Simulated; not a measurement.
**Beyond Born charges in AgBr**

How large are the quadrupole terms of the long-range electron–phonon coupling in AgBr? The cell was relaxed beforehand at this level; its volume lies 9.8 % under that of the starting entry.

Calculated with an electronic-structure code; DFT LDA, scalar-relativistic, plane waves, norm-conserving pseudopotentials.

## 1. The structure

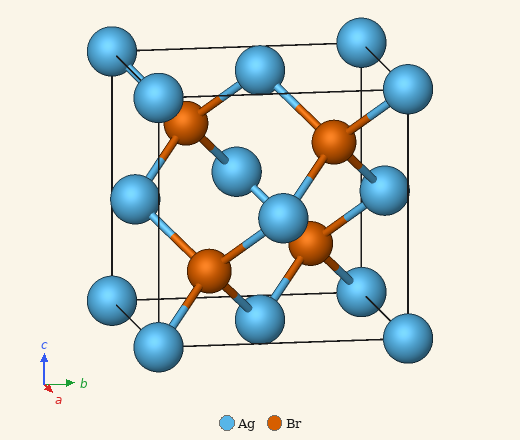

The starting structure, seen slightly off an axis (silver blue, bromine orange). This picture shows the conventional cell, with its axes. Bonds to atoms that aren't drawn are left out. Some periodic images of atoms are drawn too.

## 2. Tighter thresholds

The runs that follow take small differences, which need a base closer to rest than an ordinary relaxation gives.

input.yaml reads:

```yaml
crystal:
  lattice:
    - [0.0, 3.0146335464, 3.0146335464]
    - [3.0146335464, 0.0, 3.0146335464]
    - [3.0146335464, 3.0146335464, 0.0]
  atoms:
    - { symbol: Ag, position: [0.0, 0.0, 0.0] }
    - { symbol: Br, position: [0.25, 0.25, 0.25] }
kpoints:
  mp_grid: { grid: [8, 8, 8] }
hamiltonian:
  xc: lda
  pseudopotentials: { kind: nc }
scf:
  occupations: { method: fixed }
output:
  forces: true
  stress: true
  eigenvalues: true
relax:
  adjacent_minimum: "off"
  f_tol: 0.001
  max_steps: 60
  cell: { stress_tol: 0.01 }
```

Run with:

```bash
$ dft run input.yaml --threads 4 --pin off --max-ram 9216MiB --backend cpu --events-out ev --progress --plain --runs-dir out
```

Numbers of over 12 decimals in the logs are rounded to 6 here.

The log of the run:

```text
Engine: dft, x86_64-unknown-linux-gnu
Pseudopotentials: kind: nc
Pseudopotential: Ag, nc, valence charge 19, recommended cutoff 1170.089609 eV (normal), Ag.nc.paw (PseudoDojo's, or run here from an input of PseudoDojo's)
Pseudopotential: Br, nc, valence charge 7, recommended cutoff 598.650497 eV (normal), Br.nc.paw (PseudoDojo's, or run here from an input of PseudoDojo's)
Functional definition: SPW92
  exchange = slater_x
  correlation = pw_c
Crystal: 2 atoms, lattice volume = 54.794 Å³
Basis set: ecut = 1170.089609 eV, 4957 PW (Γ)
Bands: 17, of which v1, the nominal top of the filled ones, is band 13 counted from 1 (12 counted from 0)
Symmetry: 24 space group operations
Space group: F-43m (ITA 216), of the structure as read, at distance tolerance 3.8e-5 Å
k-points: 29 of 512 (time reversal used)
Non-local potential: Ag, projectors of the file, l = 0: 2, l = 1: 2, l = 2: 2
Non-local potential: Br, projectors of the file, l = 0: 2, l = 1: 2, l = 2: 2
Initial density: superposition of atomic densities (chi_scale 0.1, normalization cell, long waves kept (reshape's long-wave potential 0.00 eV rms))
Initial wavefunctions: pseudopotential atomic-orbital guess
Functional: x = slater, c = lda
SCF iter   1: F=—  HF=-4647.698883 eV  |F-HF|=—  |Δ(HF+E_count)|=         —  Δρ=4.37e-2  dr2=1.26e0  ethr=3.10e-3  ⟨swp⟩=5.8  Hψ=2273  notcnv=0  defer=54
preconditioner: auto → none  [insulator: Δε(μ)=0.793 eV  Ē_g=11.042 eV  n_scr=14 (ndim 8)  ℏωp=21.3 eV  f_vac=0.126  ε∞_Penn≈4.7]
SCF iter   2: F=—  HF=-4647.383425 eV  |F-HF|=—  |Δ(HF+E_count)|=   3.15e-1  Δρ=2.57e-2  dr2=3.24e-1  ethr=3.10e-3  ⟨swp⟩=3.6  Hψ=1280  notcnv=0  defer=55
SCF iter   3: F=—  HF=-4647.289239 eV  |F-HF|=—  |Δ(HF+E_count)|=   9.42e-2  Δρ=4.30e-3  dr2=5.44e-3  ethr=1.25e-3  ⟨swp⟩=2.8  Hψ=977  notcnv=0  defer=58
SCF iter   4: F=—  HF=-4647.288029 eV  |F-HF|=—  |Δ(HF+E_count)|=   1.21e-3  Δρ=1.32e-3  dr2=3.35e-4  ethr=2.09e-5  ⟨swp⟩=2.1  Hψ=886  notcnv=0  defer=56
SCF iter   5: F=—  HF=-4647.287976 eV  |F-HF|=—  |Δ(HF+E_count)|=   5.30e-5  Δρ=2.27e-4  dr2=1.27e-5  ethr=1.29e-6  ⟨swp⟩=2.3  Hψ=873  notcnv=0  defer=56
SCF iter   6: F=—  HF=-4647.287835 eV  |F-HF|=—  |Δ(HF+E_count)|=   1.41e-4  Δρ=5.01e-5  dr2=1.11e-6  ethr=4.87e-8  ⟨swp⟩=2.0  Hψ=722  notcnv=0  defer=21
SCF iter   7: F=-4647.287835 eV  HF=-4647.287835 eV  |F-HF|=2.11e-8  |Δ(HF+E_count)|=   3.49e-7  Δρ=7.03e-6  dr2=2.49e-8  ethr=3.85e-10  ⟨swp⟩=9.0  Hψ=3050  notcnv=0
SCF 1 converged in 7 iterations: F = -4647.287835 eV  dr2 = 2.49e-8
relax step   1: F+E_penalty+E_count = -4647.28783461 eV  Δ(F+E_penalty+E_count) = +0.000e0 eV  max|allowed force component| = 3.238e-16 eV/Å  Δτ_max = 0.0000 Å  P = -0.011 GPa  Ω = 54.794 Å³  (7 SCF iters, dr2 threshold 1.00e-7 eV, accepted)
Crystal: 2 atoms, lattice volume = 54.781 Å³
Initial density: handed on by an earlier stage of this run
Initial wavefunctions: those handed on with the density
iter 1 solved again at ethr=1.87e-9 eV; its pass at ethr=3.10e-3 eV (dr2=4.87e-7 eV) is discarded
SCF iter   1: F=—  HF=-4647.287836 eV  |F-HF|=—  |Δ(HF+E_count)|=         —  Δρ=7.86e-6  dr2=3.93e-8  ethr=1.87e-9  ⟨swp⟩=2.9  Hψ=2599  notcnv=0
preconditioner: auto → none  [insulator: Δε(μ)=0.676 eV  Ē_g=10.573 eV  n_scr=14 (ndim 8)  ℏωp=21.3 eV  f_vac=0.150  ε∞_Penn≈5.1]
SCF iter   2: F=—  HF=-4647.287836 eV  |F-HF|=—  |Δ(HF+E_count)|=   7.63e-9  Δρ=5.24e-6  dr2=1.07e-8  ethr=1.51e-10  ⟨swp⟩=2.1  Hψ=794  notcnv=0
SCF iter   3: F=—  HF=-4647.287836 eV  |F-HF|=—  |Δ(HF+E_count)|=   2.32e-9  Δρ=1.90e-6  dr2=1.15e-9  ethr=4.11e-11  ⟨swp⟩=2.5  Hψ=782  notcnv=0
SCF iter   4: F=-4647.287836 eV  HF=-4647.287836 eV  |F-HF|=9.09e-12  |Δ(HF+E_count)|=  7.28e-11  Δρ=4.68e-7  dr2=7.09e-11  ethr=1.16e-12  ⟨swp⟩=6.8  Hψ=2626  notcnv=0
SCF 2 converged in 4 iterations: F = -4647.287836 eV  dr2 = 7.09e-11
relax step   2: F+E_penalty+E_count = -4647.28783597 eV  Δ(F+E_penalty+E_count) = -1.362e-6 eV  max|allowed force component| = 2.452e-16 eV/Å  Δτ_max = 0.0000 Å  P = -0.000 GPa  Ω = 54.781 Å³  energy of the carried Pulay correction = +8.614e-7 eV  (4 SCF iters, dr2 threshold 3.03e-10 eV, accepted)
Initial wavefunctions: pseudopotential atomic-orbital guess (no wavefunctions were taken with the density)
iter 1 solved again at ethr=3.70e-8 eV; its pass at ethr=3.10e-3 eV (dr2=9.61e-6 eV) is discarded
SCF iter   1: F=—  HF=-4647.287966 eV  |F-HF|=—  |Δ(HF+E_count)|=         —  Δρ=7.98e-7  dr2=1.63e-10  ethr=3.70e-8  ⟨swp⟩=4.8  Hψ=4272  notcnv=0  defer=56
eigensolver tolerance schedule: the retry pair's looser diagonalisation over-reported the residual by 58901.56 of it (diagonalisation noise at 2.36 of the residual, at the tolerance the schedule requests for it); recorded, not acted on — ethr = c·dr2/N_el stays at c = 1.0e-1
SCF iter   2: F=—  HF=-4647.287836 eV  |F-HF|=—  |Δ(HF+E_count)|=   1.30e-4  Δρ=4.38e-7  dr2=5.84e-11  ethr=6.27e-13 (applied; sched 1.00e-12)  ⟨swp⟩=4.1  Hψ=1574  notcnv=0  defer=56
SCF iter   3: F=—  HF=-4647.287836 eV  |F-HF|=—  |Δ(HF+E_count)|=  1.27e-11  Δρ=2.31e-7  dr2=1.29e-11  ethr=2.25e-13 (applied; sched 1.00e-12)  ⟨swp⟩=2.3  Hψ=775  notcnv=0  defer=56
SCF iter   4: F=—  HF=-4647.287836 eV  |F-HF|=—  |Δ(HF+E_count)|=  3.64e-12  Δρ=1.01e-7  dr2=7.11e-12  ethr=4.94e-14 (applied; sched 1.00e-12)  ⟨swp⟩=2.0  Hψ=713  notcnv=0  defer=56
SCF iter   5: F=—  HF=-4647.287836 eV  |F-HF|=—  |Δ(HF+E_count)|=  9.09e-13  Δρ=7.06e-8  dr2=1.10e-12  ethr=2.74e-14 (applied; sched 1.00e-12)  ⟨swp⟩=2.7  Hψ=819  notcnv=0  defer=56
SCF iter   6: F=-4647.287836 eV  HF=-4647.287836 eV  |F-HF|=9.09e-13  |Δ(HF+E_count)|=  9.09e-13  Δρ=2.58e-8  dr2=1.16e-13  ethr=1.00e-12  ⟨swp⟩=10.0  Hψ=2595  notcnv=0
SCF 3 converged in 6 iterations: F = -4647.287836 eV  dr2 = 1.16e-13
relax step   3: F+E_penalty+E_count = -4647.28783571 eV  Δ(F+E_penalty+E_count) = +2.625e-7 eV  max|allowed force component| = 2.082e-16 eV/Å  Δτ_max = 0.0000 Å  P = -0.000 GPa  Ω = 54.781 Å³  stress off target by 2.73e-4 GPa  SCF on the basis re-selected at this cell (its energy is not comparable with the rows above)  (6 SCF iters)
basis re-selected at this cell: Δ(F+E_penalty+E_count) = +2.625e-7 eV, ΔP = -0.000 GPa vs the last step (what re-selecting the basis moved, of the pressure what is left beyond the Pulay correction that the steps carried, after the strain that the cell walked since its last selection, with what the two solves' SCF thresholds leave and, on support functions, any second-order correction that the steps lacked; it is no m [...]
SCF converged after 6 iterations
Free energy (F): -4647.287836 eV
Harris-Foulkes:  -4647.287836 eV  (|F-HF|=9.09e-13)
Internal energy: -4647.287836 eV  (E = F + TS)
E sigma→0 (E₀):  -4647.287836 eV
Fermi energy:    6.116726 eV
--- Per-component energies (eV) ---
  E_band       = -421.134054
  E_kinetic    = 1565.592778
  E_local      = -4529.217517  (includes V_loc(G=0)·N_el)
  E_nonlocal   = -2.319415
  E_hartree    = 1586.062644
  E_xc         = -767.725342
  E_vxc        = -627.315200  (∫ρ·V_xc dr)
  E_ewald      = -2499.680983
  E_smearing   = -0.000000  (= −TS)
  E_closure    = -0.000000  (closes the sum)
  Σ components = -4647.287836   (vs F -4647.287836, Δ=0.00e0)
--- Forces (eV/Å), atoms counted from 1 ---
  atom   1  Ag    -0.00000000    -0.00000000    -0.00000000
  atom   2  Br     0.00000000     0.00000000     0.00000000
  max |Σ_I F_I| component: 1.34e-16 eV/Å
--- Stress (GPa, compression-positive) ---
       -0.000273      -0.000000      -0.000000
        0.000000      -0.000273      -0.000000
       -0.000000      -0.000000      -0.000273
  P = ⅓ Tr σ = -0.0003 GPa (-0.003 kbar)
--- Band table (eV; the first three rows and the last of 29) ---
  k-point 0: bands = [... 9 lower, 3.2555, 6.1167, 6.1167, 6.1167, 6.7931, 13.0818, 13.0818, 13.0818]
  k-point 1: bands = [... 9 lower, 3.2500, 5.4414, 6.0112, 6.0112, 7.5114, 12.6826, 13.2565, 13.2565]
  k-point 2: bands = [... 9 lower, 3.2536, 4.5325, 5.7529, 5.7529, 8.4309, 12.3112, 13.5390, 13.5390]
  k-point 28: bands = [... 9 lower, 3.5121, 3.6531, 3.7700, 4.6538, 11.5003, 11.6561, 13.1313, 13.9738]
--- Relaxed structure (2 steps of the walk, 2 accepted, 1 SCFs on fresh bases) ---
  F+E_penalty+E_count = -4647.28783571 eV   max|allowed force component| = 2.082e-16 eV/Å   (the final SCF, on the basis selected at the relaxed cell)
  cell:  # Å, volume = 54.7806 Å³
    - [0, 3.014387, 3.014387]
    - [3.014387, 0, 3.014387]
    - [3.014387, 3.014387, 0]
  atoms:
    - { symbol: Ag, position: [0, 0, 0] }
    - { symbol: Br, position: [0.250000, 0.250000, 0.250000] }
```

Elapsed: 26 s, on 4 threads of Intel Xeon at 2.50GHz (Skylake/Cascade Lake), shared host; peak memory 0.47 GiB.

Little changed from the start: no atom moved by 0.005 Å and no cell edge by 0.1 %.

This step gave:

```
free energy                         : -4647.2878 eV
pressure                            : -2.73e-4 GPa
energy per atom                     : -2323.6439 eV
volume per atom                     : 27.39 Å³/atom
VBM k                               : 0, 0, 0
CBM k                               : 0, 0, 0
gap on the ground-state mesh        : 0.6763 eV
direct gap on the ground-state mesh : 0.6763 eV
```

## 3. Dynamical quadrupoles, k-mesh 8×8×8

Beyond the dipole, a moving atom induces a quadrupole, which enters the long-range coupling of acoustic modes.

input.yaml, the sections that differ from step 2:

```yaml
crystal:
  lattice:
    - [0.0, 3.0143865733, 3.0143865733]
    - [3.0143865733, 0.0, 3.0143865733]
    - [3.0143865733, 3.0143865733, 0.0]
  atoms:
    - { symbol: Ag, position: [0.0, 0.0, 0.0] }
    - { symbol: Br, position: [0.25, 0.25, 0.25] }
output:
  eigenvalues: true
phonons:
  method: dfpt
  dielectric: true
  rigid_motions: translations
  dynamical_quadrupoles: true
# kpoints, hamiltonian, scf: as in step 2
# relax: removed
```

The log of the run:

```text
[...]
Crystal: 2 atoms, lattice volume = 54.781 Å³
Basis set: ecut = 1170.089609 eV, 4957 PW (Γ), exchange–correlation on 96×96×96 points (8 copies of the dense FFT grid, shifted against one another)
Bands: 17, of which v1, the nominal top of the filled ones, is band 13 counted from 1 (12 counted from 0)
Symmetry: 24 space group operations
k-points: 95 of 512 (irreducible under 4 space group operations, time reversal used)
[...]
SCF iter   1: F=—  HF=-4647.698586 eV  |F-HF|=—  |Δ(HF+E_count)|=         —  Δρ=4.37e-2  dr2=1.26e0  ethr=3.10e-3  ⟨swp⟩=5.9  Hψ=7448  notcnv=0  defer=183
[...]
SCF iter   8: F=-4647.287836 eV  HF=-4647.287836 eV  |F-HF|=2.09e-11  |Δ(HF+E_count)|=   7.18e-9  Δρ=4.23e-7  dr2=4.13e-11  ethr=1.00e-12  ⟨swp⟩=9.4  Hψ=13260  notcnv=0
SCF 1 converged in 8 iterations: F = -4647.287836 eV  dr2 = 4.13e-11
DFPT response loops at Γ: preconditioner auto → none (the input reference at scf.mixing.eps_inf says where Resta's filter doesn't serve); β = 0.50; Broyden in place of MSR1
WARN: field response: the 8×8×8 k-mesh looks too coarse for the field response at k = (0.0000, 0.0000, 0.0000), direct gap 0.676 eV: take ε∞, Z* and everything formed from them as unconverged in the mesh. The response there varies over an interband length of 2.86 Å as this mesh's differences read it, which a coarse mesh reads short; the mesh's real-space period, 34.1 Å, is under 14 times that, 40.1 Å: field_mesh: auto, beside no phonons.dynamical_quadrupoles, solves it inside a basis that this mesh spans and, under method: fd, where it gets none, on a denser mesh; else type a denser kpoints.mp_grid, and compare
phonons.dynamical_quadrupoles, q = [0.0173, 0.0284, 0.0240]: solved on the whole k mesh, with every displacement of the atoms that it solves, because it does not carry the k mesh onto itself
NSCF: frozen V_eff on 1024 k-points
[...]
SCF converged after 8 iterations
Free energy (F): -4647.287836 eV
[...]
Internal energy: -4647.287836 eV  (E = F + TS)
E sigma→0 (E₀):  -4647.287836 eV
Fermi energy:    6.116723 eV
[...]
--- Band table (eV; the first three rows and the last of 95) ---
  k-point 0: bands = [... 9 lower, 3.2555, 6.1167, 6.1167, 6.1167, 6.7931, 13.0818, 13.0818, 13.0818]
  k-point 1: bands = [... 9 lower, 3.2500, 5.4414, 6.0112, 6.0112, 7.5114, 12.6826, 13.2565, 13.2565]
  k-point 2: bands = [... 9 lower, 3.2536, 4.5325, 5.7528, 5.7528, 8.4309, 12.3112, 13.5390, 13.5390]
  k-point 94: bands = [... 9 lower, 3.5121, 3.6531, 3.7700, 4.6538, 11.5003, 11.6561, 13.1313, 13.9738]
--- Phonons (Γ-DFPT): 2 representative perturbations + reference, on 95 of 512 k-points (Σ response iterations 13) ---
  k mesh reduced under 4 symmetry operations, with k and −k counted as one. Each operation leaves every solved perturbation unchanged. A smaller set is not considered because the run solves the response to a homogeneous field
  ASR residual: 4.759e-4 → 0.000e0 eV/Å²; symmetrization residual: 1.637e-4 eV/Å²
  ASR residual per site (eV/Å²): 4.76e-4 1.13e-5
  Γ frequencies (cm⁻¹): 0.00 0.00 0.00 128.26 128.26 128.26
  ε∞ (high-frequency dielectric tensor):
        5.320727     0.000000     0.000000
        0.000000     5.320727     0.000000
        0.000000    -0.000000     5.320727
  ε⁰ (static dielectric tensor: ions relaxed, cell fixed):
        7.283888    -0.000000     0.000000
       -0.000000     7.283888     0.000000
        0.000000    -0.000000     7.283888
  ε⁰ − ε∞ (ionic part):
        1.963161    -0.000000    -0.000000
       -0.000000     1.963161     0.000000
       -0.000000     0.000000     1.963161
  softest optical mode at Γ: 128.26 cm⁻¹; the repairs (sum rule, projections) moved no ω² at Γ by more than (2.13 cm⁻¹)²
  Born effective charges Z* (e; rows j = field, columns β = displacement):
    site 0:
         1.28467   -0.00000    0.00000
         0.00000    1.28467    0.00000
        -0.00000   -0.00000    1.28467
    site 1:
        -1.28467    0.00000   -0.00000
         0.00000   -1.28467   -0.00000
         0.00000    0.00000   -1.28467
  Z* charge neutrality: 8.029e-5 e pre-enforcement
  k-mesh period / interband length: 34.1 Å / 2.86 Å = 11.92 at k = (0.0000, 0.0000, 0.0000), direct gap 0.676 eV — UNDER 14: by this measure the k-mesh is too coarse for the response
  optical modes at Γ without the LO–TO term, one row a degenerate level:
      ω (cm⁻¹)  modes    IR ((D/Å)²/amu)
        128.26      3             2.4885
  optical modes at Γ + LO–TO along q̂ = [1.0000, 0.0000, 0.0000]:
      ω (cm⁻¹)  modes    IR ((D/Å)²/amu)
        128.26      2             1.6590
        150.07      1             0.8295
  optical modes at Γ + LO–TO along q̂ = [0.0000, 1.0000, 0.0000]:
      ω (cm⁻¹)  modes    IR ((D/Å)²/amu)
        128.26      2             1.6590
        150.07      1             0.8295
  optical modes at Γ + LO–TO along q̂ = [0.0000, 0.0000, 1.0000]:
      ω (cm⁻¹)  modes    IR ((D/Å)²/amu)
        128.26      2             1.6590
        150.07      1             0.8295
  Dynamical quadrupoles Q (e·Å), at zero macroscopic field:
    site 0          xx        yy        zz        yz        xz        xy
      x        -0.0000   -0.0000   -0.0000    1.6665   -0.0000    0.0000
      y         0.0000    0.0000    0.0000    0.0000    1.6665   -0.0000
      z        -0.0000   -0.0000    0.0000    0.0000    0.0000    1.6665
    site 1          xx        yy        zz        yz        xz        xy
      x        -0.0000   -0.0000   -0.0000    1.0246   -0.0000    0.0000
      y         0.0000    0.0000    0.0000    0.0000    1.0246   -0.0000
      z        -0.0000   -0.0000    0.0000    0.0000    0.0000    1.0246
  Q's dependence on the step in q: 9.57e-2 e·Å; a scale of what the loops' stops leave: 5.67e-4 e·Å; fit residual: 2.77e-4 e·Å
  Born charges from the same solves miss those of the field response on the same k-mesh (before the sum rule is enforced) by 3.84e-2 e
  Clamped-ion proper piezoelectric tensor, from the sum of Q over the cell (C/m²):
                    xx        yy        zz        yz        xz        xy
      x        0.00000  -0.00000  -0.00000  -0.39353   0.00000  -0.00000
      y       -0.00000   0.00000  -0.00000   0.00000  -0.39353   0.00000
      z        0.00000  -0.00000   0.00000  -0.00000   0.00000  -0.39353
```

It took 84 min on 4 threads; peak memory 3.5 GiB; 5.4 h of CPU time.

Numbers from this step:

```yaml
gamma_frequencies: 0, 0, 0, 128.3, 128.3, 128.3 cm⁻¹ (negative: imaginary), no LO-TO term
point_group: -43m
```

ε∞:

```
5.32 0.00 0.00
0.00 5.32 0.00
0.00 0.00 5.32
```

Born charge (rows field, columns displacement) (e), principal values of the symmetric part by kind of site:

| atom | atoms with these values | low | middle | high | mean |
| --- | --- | --- | --- | --- | --- |
| Ag1 | 1 | 1.28 | 1.28 | 1.28 | 1.28 |
| Br2 | 1 | -1.28 | -1.28 | -1.28 | -1.28 |

In full for Ag1:

```
1.28 0.00 0.00
0.00 1.28 0.00
0.00 0.00 1.28
```

ε₀ (ions relaxed, fixed cell):

```
7.28 0.00 0.00
0.00 7.28 0.00
0.00 0.00 7.28
```

No LO-TO term; unit eigenvectors of the mass-weighted matrix. Modes at Γ, with each element's share of the kinetic energy:

| mode | frequency (cm⁻¹) | symmetry | Ag % | Br % |
| --- | --- | --- | --- | --- |
| 1 | 0.0 | T2 | 57 | 43 |
| 2 | 0.0 | T2 | 57 | 43 |
| 3 | 0.0 | T2 | 57 | 43 |
| 4 | 128.3 | T2 | 43 | 57 |
| 5 | 128.3 | T2 | 43 | 57 |
| 6 | 128.3 | T2 | 43 | 57 |

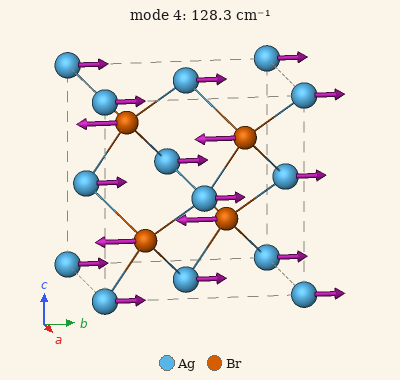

Displacement patterns of mode 4 at Γ; arrows are exaggerated. Bonds to atoms that aren't drawn are left out. Some periodic images of atoms are drawn too.

Transverse modes. Lines of the infrared spectrum (strongest = 100):

| position (cm⁻¹) | label | IR intensity ((D/A)^2/amu), degenerate modes summed, relative |
| --- | --- | --- |
| 128 | T2 | 100 |

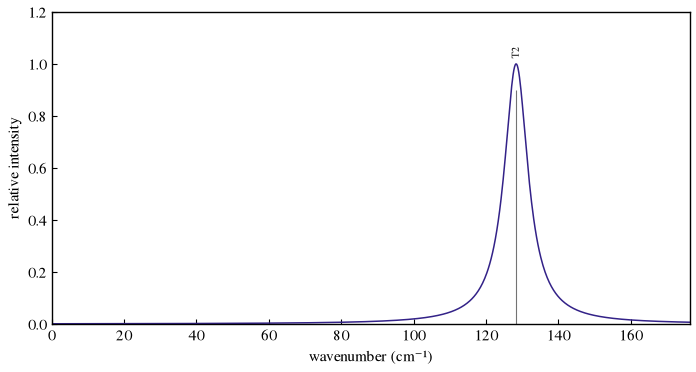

The infrared spectrum, broadened with Lorentzians of width 8 cm⁻¹; bars mark the lines.

Lorentz oscillators from the run's modes, damping 2 % of each frequency (typed, at least 3 cm⁻¹). Reflectivity, E along x against wavenumber; read off at these points:

| wavenumber (cm⁻¹) | reflectivity, E along x |
| --- | --- |
| 10.0 | 0.211 |
| 20.0 | 0.212 |
| 30.0 | 0.214 |
| 40.0 | 0.216 |
| 50.0 | 0.220 |
| 60.0 | 0.224 |
| 70.0 | 0.231 |
| 80.0 | 0.240 |
| 90.0 | 0.254 |
| 100.0 | 0.276 |
| 110.0 | 0.316 |
| 120.0 | 0.412 |
| 130.0 | 0.804 |
| 134.3 | 0.848 |
| 140.0 | 0.813 |
| 150.0 | 0.232 |
| 160.0 | 0.0224 |
| 170.0 | 0.0609 |
| 180.0 | 0.0835 |
| 190.0 | 0.0992 |
| 200.0 | 0.109 |
| 210.0 | 0.117 |
| 220.0 | 0.122 |
| 230.0 | 0.127 |
| 240.0 | 0.13 |
| 250.0 | 0.133 |

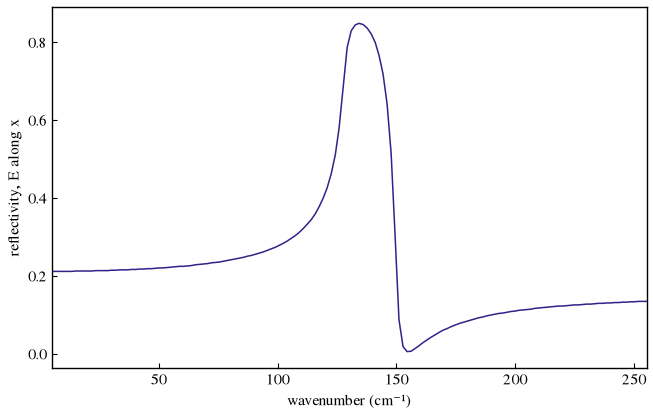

Reflectivity, E along x against wavenumber.

Quadrupole components over 0.05 e·Å (displacement β, moment γδ):

| atom | β | γδ | Q (e·Å) |
| --- | --- | --- | --- |
| Ag1 | x | yz | 1.67 |
| Ag1 | y | xz | 1.67 |
| Ag1 | z | xy | 1.67 |
| Br2 | x | yz | 1.02 |
| Br2 | y | xz | 1.02 |
| Br2 | z | xy | 1.02 |

[end of part 1 of 2]

[Launcher and loader lines and one remark on files are left out of these logs.]

[Logs are printed without paths, hosts, clocks, repeated set-up lines and the standing remarks that a program may print on its own settings, such as how far it seeks lower states.]

[Hosts, paths, dates, database ids (printed as entryN), source tags and the programs' standing remarks are cut or masked in the printed files.]
